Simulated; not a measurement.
# AlBH2 (triplet): B97M-V, PBE0 over a scan of the distance B1–H3, 6-31G

Aim: run AlBH2 (triplet) with these functionals over a scan of the distance B1–H3, and hold them against the top wave-function level at the same points.

Computed with an electronic-structure code, Gaussian basis. Level: 6-31G, all electrons in the functionals.

The runs, in order: B97M-V, PBE0, at 0.979 Å; 1.097 Å; 1.195 Å; 1.319 Å; 1.460 Å; 1.677 Å; 1.894 Å; 2.192 Å; 2.600 Å; 3.202 Å; 4.003 Å.

16 further runs of the same task are left out: 1 for a mislabelled method, 12 that didn't finish, 3 set aside as unsound or not needed.

**1. The geometry**

The geometry derives from a PBE0/def2-TZVP stationary point (not a proven minimum). One bond is set to the value named and the two fragments are kept rigid.

4 atoms, charge 0, spin multiplicity 3.

Atoms are counted from 1 here; the program's logs count them from 0.

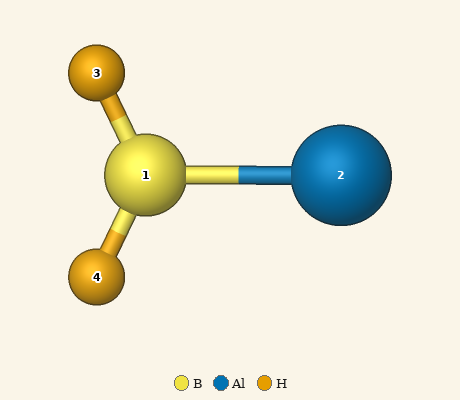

The geometry (boron yellow, aluminium blue, hydrogen amber); atoms are numbered from 1 in the order of the file.

No dispersion term is added; B97M-V holds VV10 nonlocal correlation.

The geometry shown and the zero of energy belong to the point 1.195 Å. The yardstick, FCI, and other wave-function levels (R restricted, U unrestricted, valence and pair active spaces) come from earlier runs.

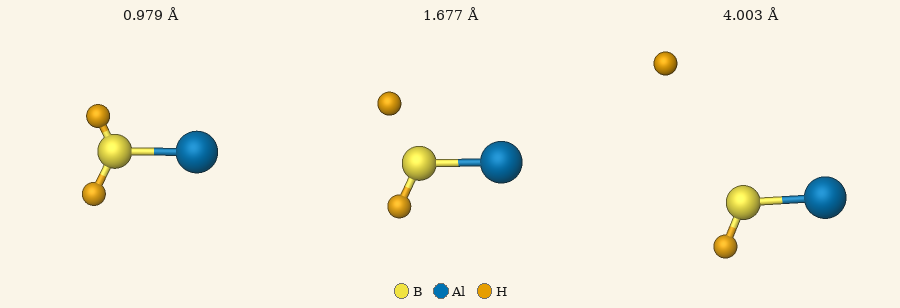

Three points of the scan; sticks are drawn by distance.

**2. B97M-V, 0.979 Å**

The input, in.yaml:

```yaml
crystal:
  periodic: [false, false, false]
  atoms:
    - {symbol: B, position_ang: [0.000000, 0.004936, 1.371255]}
    - {symbol: Al, position_ang: [0.000000, 0.004936, -0.687022]}
    - {symbol: H, position_ang: [0.000000, 0.887596, 1.794755]}
    - {symbol: H, position_ang: [0.000000, -1.072676, 1.888293]}
basis:
  gaussian: {orbitals: 6-31G}
magnetization: {spin_polarized: true, initial_magnetization: 2}
hamiltonian: {xc: {name: B97M-V}}
```

Run with:

```
$ dft run in.yaml --threads 1 --pin off --events-out ev --progress --plain --max-ram 2393MiB
```

Standard output (excerpt; [...] marks lines left out):

```text
Functional definition: B97M-V
  name "B97M-V"
  cite "Mardirossian & Head-Gordon, J. Chem. Phys. 142, 074111 (2015) doi:10.1063/1.4907719"
  cite "Becke, J. Chem. Phys. 107, 8554 (1997) doi:10.1063/1.475007"
  cite "Vydrov & Van Voorhis, J. Chem. Phys. 133, 244103 (2010) doi:10.1063/1.3521275"
  # Of w^i u^j: cxij and so on, Table III.
[...]
  gx(w, u) = cx00 + cx01*u + cx02*u^2 + (cx10 + cx11*u)*w
  gss(w, u) = css00 + css02*u^2 + css10*w + (css32*w^3 + css42*w^4)*u^2
  gos(w, u) = cos00 + cos01*u + cos03*u^3 + cos10*w + cos32*w^3*u^2
[...]
      + integral(e_c_pw_mod_opposite_spin*gos(b97_w_opposite, b97_u_opposite)) + vv10(b, c)
328 factors; integrals over basis functions are off by at most 2.5e-4 eV
[...]
mean field -7299.88377278 eV, -268.2657806106 hartree, gradient 5.2e-5 eV, S^2 2.004303; 3 other end points of the search recorded, 0 dependent functions left out
reference -7299.88382066 eV, -268.2657823703 hartree; 11, 9 occupied and 15, 17 virtual orbitals, 328 factors
Total energy: -7299.88382066 eV, -268.2657823703 hartree
```

It took 6 s on 1 thread of Arm Neoverse V1, shared host.

From the report: ⟨S²⟩ of the determinant 2.004 (pure triplet: 2.00).

**3. B97M-V, 1.097 Å**

The input, in.yaml:

```yaml
crystal:
  periodic: [false, false, false]
  atoms:
    - {symbol: B, position_ang: [0.000000, 0.002242, 1.369962]}
    - {symbol: Al, position_ang: [0.000000, 0.002242, -0.688315]}
    - {symbol: H, position_ang: [0.000000, 0.991290, 1.844507]}
    - {symbol: H, position_ang: [0.000000, -1.075370, 1.887000]}
basis:
  gaussian: {orbitals: 6-31G}
magnetization: {spin_polarized: true, initial_magnetization: 2}
hamiltonian: {xc: {name: B97M-V}}
```

Launched as before.

Standard output (excerpt; [...] marks lines left out):

```text
Functional definition: B97M-V
  name "B97M-V"
  cite "Mardirossian & Head-Gordon, J. Chem. Phys. 142, 074111 (2015) doi:10.1063/1.4907719"
  cite "Becke, J. Chem. Phys. 107, 8554 (1997) doi:10.1063/1.475007"
  cite "Vydrov & Van Voorhis, J. Chem. Phys. 133, 244103 (2010) doi:10.1063/1.3521275"
  # Of w^i u^j: cxij and so on, Table III.
[...]
  gx(w, u) = cx00 + cx01*u + cx02*u^2 + (cx10 + cx11*u)*w
[...]
      + integral(e_c_pw_mod_opposite_spin*gos(b97_w_opposite, b97_u_opposite)) + vv10(b, c)
328 factors; integrals over basis functions are off by at most 2.5e-4 eV
[...]
mean field -7300.57439667 eV, -268.2911605706 hartree, gradient 3.6e-5 eV, S^2 2.004399; 3 other end points of the search recorded, 0 dependent functions left out
reference -7300.57444436 eV, -268.2911623233 hartree; 11, 9 occupied and 15, 17 virtual orbitals, 328 factors
Total energy: -7300.57444436 eV, -268.2911623233 hartree
```

It took 6.5 s on 1 thread of Arm Neoverse V1, shared host.

From the report: ⟨S²⟩ of the determinant 2.004 (pure triplet: 2.00).

**4. B97M-V, 1.195 Å**

The input, in.yaml:

```yaml
crystal:
  periodic: [false, false, false]
  atoms:
    - {symbol: B, position_ang: [0.000000, 0.000000, 1.368886]}
    - {symbol: Al, position_ang: [0.000000, 0.000000, -0.689391]}
    - {symbol: H, position_ang: [0.000000, 1.077612, 1.885924]}
    - {symbol: H, position_ang: [0.000000, -1.077612, 1.885924]}
basis:
  gaussian: {orbitals: 6-31G}
magnetization: {spin_polarized: true, initial_magnetization: 2}
hamiltonian: {xc: {name: B97M-V}}
```

Launched as before.

Standard output (excerpt; [...] marks lines left out):

```text
Functional definition: B97M-V
  name "B97M-V"
  cite "Mardirossian & Head-Gordon, J. Chem. Phys. 142, 074111 (2015) doi:10.1063/1.4907719"
  cite "Becke, J. Chem. Phys. 107, 8554 (1997) doi:10.1063/1.475007"
  cite "Vydrov & Van Voorhis, J. Chem. Phys. 133, 244103 (2010) doi:10.1063/1.3521275"
  # Of w^i u^j: cxij and so on, Table III.
[...]
  gx(w, u) = cx00 + cx01*u + cx02*u^2 + (cx10 + cx11*u)*w
[...]
      + integral(e_c_pw_mod_opposite_spin*gos(b97_w_opposite, b97_u_opposite)) + vv10(b, c)
328 factors; integrals over basis functions are off by at most 2.5e-4 eV
[...]
mean field -7300.71574374 eV, -268.2963549794 hartree, gradient 3.1e-5 eV, S^2 2.004550; 3 other end points of the search recorded, 0 dependent functions left out
reference -7300.71579115 eV, -268.2963567220 hartree; 11, 9 occupied and 15, 17 virtual orbitals, 328 factors
Total energy: -7300.71579115 eV, -268.2963567220 hartree
```

Wall time 6 s (1 thread of Arm Neoverse V1, shared host).

From the report: ⟨S²⟩ of the determinant 2.005 (pure triplet: 2.00).

**5. B97M-V, 1.319 Å**

The input, in.yaml:

```yaml
crystal:
  periodic: [false, false, false]
  atoms:
    - {symbol: B, position_ang: [0.000000, -0.002825, 1.367531]}
    - {symbol: Al, position_ang: [0.000000, -0.002825, -0.690746]}
    - {symbol: H, position_ang: [0.000000, 1.186376, 1.938109]}
    - {symbol: H, position_ang: [0.000000, -1.080437, 1.884569]}
basis:
  gaussian: {orbitals: 6-31G}
magnetization: {spin_polarized: true, initial_magnetization: 2}
hamiltonian: {xc: {name: B97M-V}}
```

Launched as before.

Standard output (excerpt; [...] marks lines left out):

```text
Functional definition: B97M-V
  name "B97M-V"
  cite "Mardirossian & Head-Gordon, J. Chem. Phys. 142, 074111 (2015) doi:10.1063/1.4907719"
  cite "Becke, J. Chem. Phys. 107, 8554 (1997) doi:10.1063/1.475007"
  cite "Vydrov & Van Voorhis, J. Chem. Phys. 133, 244103 (2010) doi:10.1063/1.3521275"
  # Of w^i u^j: cxij and so on, Table III.
[...]
  gx(w, u) = cx00 + cx01*u + cx02*u^2 + (cx10 + cx11*u)*w
[...]
      + integral(e_c_pw_mod_opposite_spin*gos(b97_w_opposite, b97_u_opposite)) + vv10(b, c)
328 factors; integrals over basis functions are off by at most 3.0e-4 eV
[...]
mean field -7300.57874943 eV, -268.2913205316 hartree, gradient 1.3e-5 eV, S^2 2.004888; 3 other end points of the search recorded, 0 dependent functions left out
reference -7300.57879654 eV, -268.2913222628 hartree; 11, 9 occupied and 15, 17 virtual orbitals, 328 factors
Total energy: -7300.57879654 eV, -268.2913222628 hartree
```

It took 6.5 s on 1 thread of Arm Neoverse V1, shared host.

From the report: ⟨S²⟩ of the determinant 2.005 (pure triplet: 2.00).

From 1.195 Å: +13.2 kJ/mol.

**6. B97M-V, 1.460 Å**

The input, in.yaml:

```yaml
crystal:
  periodic: [false, false, false]
  atoms:
    - {symbol: B, position_ang: [0.000000, -0.006044, 1.365986]}
    - {symbol: Al, position_ang: [0.000000, -0.006044, -0.692291]}
    - {symbol: H, position_ang: [0.000000, 1.310282, 1.997559]}
    - {symbol: H, position_ang: [0.000000, -1.083656, 1.883024]}
basis:
  gaussian: {orbitals: 6-31G}
magnetization: {spin_polarized: true, initial_magnetization: 2}
hamiltonian: {xc: {name: B97M-V}}
```

Launched as before.

Standard output (excerpt; [...] marks lines left out):

```text
Functional definition: B97M-V
  name "B97M-V"
  cite "Mardirossian & Head-Gordon, J. Chem. Phys. 142, 074111 (2015) doi:10.1063/1.4907719"
  cite "Becke, J. Chem. Phys. 107, 8554 (1997) doi:10.1063/1.475007"
  cite "Vydrov & Van Voorhis, J. Chem. Phys. 133, 244103 (2010) doi:10.1063/1.3521275"
  # Of w^i u^j: cxij and so on, Table III.
[...]
  gx(w, u) = cx00 + cx01*u + cx02*u^2 + (cx10 + cx11*u)*w
[...]
      + integral(e_c_pw_mod_opposite_spin*gos(b97_w_opposite, b97_u_opposite)) + vv10(b, c)
328 factors; integrals over basis functions are off by at most 3.1e-4 eV
[...]
mean field -7300.19806478 eV, -268.2773306285 hartree, gradient 7.0e-5 eV, S^2 2.005502; 3 other end points of the search recorded, 0 dependent functions left out
reference -7300.19811177 eV, -268.2773323555 hartree; 11, 9 occupied and 15, 17 virtual orbitals, 328 factors
Total energy: -7300.19811177 eV, -268.2773323555 hartree
```

Wall time 6.5 s (1 thread of Arm Neoverse V1, shared host).

From the report: ⟨S²⟩ of the determinant 2.006 (pure triplet: 2.00).

From 1.195 Å: +49.9 kJ/mol.

**7. B97M-V, 1.677 Å**

The input, in.yaml:

```yaml
crystal:
  periodic: [false, false, false]
  atoms:
    - {symbol: B, position_ang: [0.000000, -0.010998, 1.363609]}
    - {symbol: Al, position_ang: [0.000000, -0.010998, -0.694668]}
    - {symbol: H, position_ang: [0.000000, 1.500974, 2.089053]}
    - {symbol: H, position_ang: [0.000000, -1.088610, 1.880647]}
basis:
  gaussian: {orbitals: 6-31G}
magnetization: {spin_polarized: true, initial_magnetization: 2}
hamiltonian: {xc: {name: B97M-V}}
```

Launched as before.

Standard output (excerpt; [...] marks lines left out):

```text
Functional definition: B97M-V
  name "B97M-V"
  cite "Mardirossian & Head-Gordon, J. Chem. Phys. 142, 074111 (2015) doi:10.1063/1.4907719"
  cite "Becke, J. Chem. Phys. 107, 8554 (1997) doi:10.1063/1.475007"
  cite "Vydrov & Van Voorhis, J. Chem. Phys. 133, 244103 (2010) doi:10.1063/1.3521275"
  # Of w^i u^j: cxij and so on, Table III.
[...]
  gx(w, u) = cx00 + cx01*u + cx02*u^2 + (cx10 + cx11*u)*w
[...]
      + integral(e_c_pw_mod_opposite_spin*gos(b97_w_opposite, b97_u_opposite)) + vv10(b, c)
328 factors; integrals over basis functions are off by at most 2.6e-4 eV
[...]
mean field -7299.43851917 eV, -268.2494178424 hartree, gradient 3.0e-5 eV, S^2 2.006977; 3 other end points of the search recorded, 0 dependent functions left out
reference -7299.43856628 eV, -268.2494195734 hartree; 11, 9 occupied and 15, 17 virtual orbitals, 328 factors
Total energy: -7299.43856628 eV, -268.2494195734 hartree
```

Wall time 7 s (1 thread of Arm Neoverse V1, shared host).

From the report: ⟨S²⟩ of the determinant 2.007 (pure triplet: 2.00).

From 1.195 Å: +123.2 kJ/mol.

**8. B97M-V, 1.894 Å**

The input, in.yaml:

```yaml
crystal:
  periodic: [false, false, false]
  atoms:
    - {symbol: B, position_ang: [0.000000, -0.015952, 1.361233]}
    - {symbol: Al, position_ang: [0.000000, -0.015952, -0.697044]}
    - {symbol: H, position_ang: [0.000000, 1.691666, 2.180547]}
    - {symbol: H, position_ang: [0.000000, -1.093564, 1.878271]}
basis:
  gaussian: {orbitals: 6-31G}
magnetization: {spin_polarized: true, initial_magnetization: 2}
hamiltonian: {xc: {name: B97M-V}}
```

Launched as before.

Standard output (excerpt; [...] marks lines left out):

```text
Functional definition: B97M-V
  name "B97M-V"
  cite "Mardirossian & Head-Gordon, J. Chem. Phys. 142, 074111 (2015) doi:10.1063/1.4907719"
  cite "Becke, J. Chem. Phys. 107, 8554 (1997) doi:10.1063/1.475007"
  cite "Vydrov & Van Voorhis, J. Chem. Phys. 133, 244103 (2010) doi:10.1063/1.3521275"
  # Of w^i u^j: cxij and so on, Table III.
[...]
  gx(w, u) = cx00 + cx01*u + cx02*u^2 + (cx10 + cx11*u)*w
[...]
      + integral(e_c_pw_mod_opposite_spin*gos(b97_w_opposite, b97_u_opposite)) + vv10(b, c)
328 factors; integrals over basis functions are off by at most 2.5e-4 eV
[...]
mean field -7298.66452131 eV, -268.2209739456 hartree, gradient 6.3e-5 eV, S^2 2.009030; 3 other end points of the search recorded, 0 dependent functions left out
reference -7298.66456857 eV, -268.2209756825 hartree; 11, 9 occupied and 15, 17 virtual orbitals, 328 factors
Total energy: -7298.66456857 eV, -268.2209756825 hartree
```

Wall time 6.5 s (1 thread of Arm Neoverse V1, shared host).

From the report: ⟨S²⟩ of the determinant 2.009 (pure triplet: 2.00).

From 1.195 Å: +197.9 kJ/mol.

**9. B97M-V, 2.192 Å**

The input, in.yaml:

```yaml
crystal:
  periodic: [false, false, false]
  atoms:
    - {symbol: B, position_ang: [0.000000, -0.022754, 1.357969]}
    - {symbol: Al, position_ang: [0.000000, -0.022754, -0.700308]}
    - {symbol: H, position_ang: [0.000000, 1.953538, 2.306194]}
    - {symbol: H, position_ang: [0.000000, -1.100366, 1.875007]}
basis:
  gaussian: {orbitals: 6-31G}
magnetization: {spin_polarized: true, initial_magnetization: 2}
hamiltonian: {xc: {name: B97M-V}}
```

Launched as before.

Standard output (excerpt; [...] marks lines left out):

```text
Functional definition: B97M-V
  name "B97M-V"
  cite "Mardirossian & Head-Gordon, J. Chem. Phys. 142, 074111 (2015) doi:10.1063/1.4907719"
  cite "Becke, J. Chem. Phys. 107, 8554 (1997) doi:10.1063/1.475007"
  cite "Vydrov & Van Voorhis, J. Chem. Phys. 133, 244103 (2010) doi:10.1063/1.3521275"
  # Of w^i u^j: cxij and so on, Table III.
[...]
  gx(w, u) = cx00 + cx01*u + cx02*u^2 + (cx10 + cx11*u)*w
[...]
      + integral(e_c_pw_mod_opposite_spin*gos(b97_w_opposite, b97_u_opposite)) + vv10(b, c)
328 factors; integrals over basis functions are off by at most 2.5e-4 eV
[...]
mean field -7297.73481365 eV, -268.1868078194 hartree, gradient 4.7e-6 eV, S^2 2.008044; 6 other end points of the search recorded, 0 dependent functions left out
reference -7297.73486108 eV, -268.1868095624 hartree; 11, 9 occupied and 15, 17 virtual orbitals, 328 factors
Total energy: -7297.73486108 eV, -268.1868095624 hartree
```

Wall time 10 s (1 thread of Arm Neoverse V1, shared host).

From the report: ⟨S²⟩ of the determinant 2.008 (pure triplet: 2.00).

From 1.195 Å: +287.6 kJ/mol.

**10. B97M-V, 2.600 Å**

The input, in.yaml:

```yaml
crystal:
  periodic: [false, false, false]
  atoms:
    - {symbol: B, position_ang: [0.000000, -0.032068, 1.353500]}
    - {symbol: Al, position_ang: [0.000000, -0.032068, -0.704777]}
    - {symbol: H, position_ang: [0.000000, 2.312075, 2.478219]}
    - {symbol: H, position_ang: [0.000000, -1.109680, 1.870538]}
basis:
  gaussian: {orbitals: 6-31G}
magnetization: {spin_polarized: true, initial_magnetization: 2}
hamiltonian: {xc: {name: B97M-V}}
```

The command is unchanged.

Standard output (excerpt; [...] marks lines left out):

```text
Functional definition: B97M-V
  name "B97M-V"
  cite "Mardirossian & Head-Gordon, J. Chem. Phys. 142, 074111 (2015) doi:10.1063/1.4907719"
  cite "Becke, J. Chem. Phys. 107, 8554 (1997) doi:10.1063/1.475007"
  cite "Vydrov & Van Voorhis, J. Chem. Phys. 133, 244103 (2010) doi:10.1063/1.3521275"
  # Of w^i u^j: cxij and so on, Table III.
[...]
  gx(w, u) = cx00 + cx01*u + cx02*u^2 + (cx10 + cx11*u)*w
[...]
      + integral(e_c_pw_mod_opposite_spin*gos(b97_w_opposite, b97_u_opposite)) + vv10(b, c)
328 factors; integrals over basis functions are off by at most 2.5e-4 eV
[...]
mean field -7296.91646587 eV, -268.1567340933 hartree, gradient 7.0e-6 eV, S^2 2.147600; 8 other end points of the search recorded, 0 dependent functions left out
reference -7296.91651375 eV, -268.1567358528 hartree; 11, 9 occupied and 15, 17 virtual orbitals, 328 factors
Total energy: -7296.91651375 eV, -268.1567358528 hartree
```

It took 13 s on 1 thread of Arm Neoverse V1, shared host.

From the report: ⟨S²⟩ of the determinant 2.148 (pure triplet: 2.00).

From 1.195 Å: +366.6 kJ/mol.

**11. B97M-V, 3.202 Å**

The input, in.yaml:

```yaml
crystal:
  periodic: [false, false, false]
  atoms:
    - {symbol: B, position_ang: [0.000000, -0.045811, 1.346906]}
    - {symbol: Al, position_ang: [0.000000, -0.045811, -0.711371]}
    - {symbol: H, position_ang: [0.000000, 2.841091, 2.732041]}
    - {symbol: H, position_ang: [0.000000, -1.123423, 1.863944]}
basis:
  gaussian: {orbitals: 6-31G}
magnetization: {spin_polarized: true, initial_magnetization: 2}
hamiltonian: {xc: {name: B97M-V}}
```

The command is unchanged.

Standard output (excerpt; [...] marks lines left out):

```text
Functional definition: B97M-V
  name "B97M-V"
  cite "Mardirossian & Head-Gordon, J. Chem. Phys. 142, 074111 (2015) doi:10.1063/1.4907719"
  cite "Becke, J. Chem. Phys. 107, 8554 (1997) doi:10.1063/1.475007"
  cite "Vydrov & Van Voorhis, J. Chem. Phys. 133, 244103 (2010) doi:10.1063/1.3521275"
  # Of w^i u^j: cxij and so on, Table III.
[...]
  gx(w, u) = cx00 + cx01*u + cx02*u^2 + (cx10 + cx11*u)*w
[...]
      + integral(e_c_pw_mod_opposite_spin*gos(b97_w_opposite, b97_u_opposite)) + vv10(b, c)
328 factors; integrals over basis functions are off by at most 2.5e-4 eV
[...]
mean field -7296.59844478 eV, -268.1450470335 hartree, gradient 9.0e-6 eV, S^2 2.154844; 11 other end points of the search recorded, 0 dependent functions left out
reference -7296.59849515 eV, -268.1450488846 hartree; 11, 9 occupied and 15, 17 virtual orbitals, 328 factors
Total energy: -7296.59849515 eV, -268.1450488846 hartree
```

It took 55 s on 1 thread of Arm Neoverse V1, shared host.

From the report: ⟨S²⟩ of the determinant 2.155 (pure triplet: 2.00).

From 1.195 Å: +397.3 kJ/mol.

(Continued in part 2 of 3.)
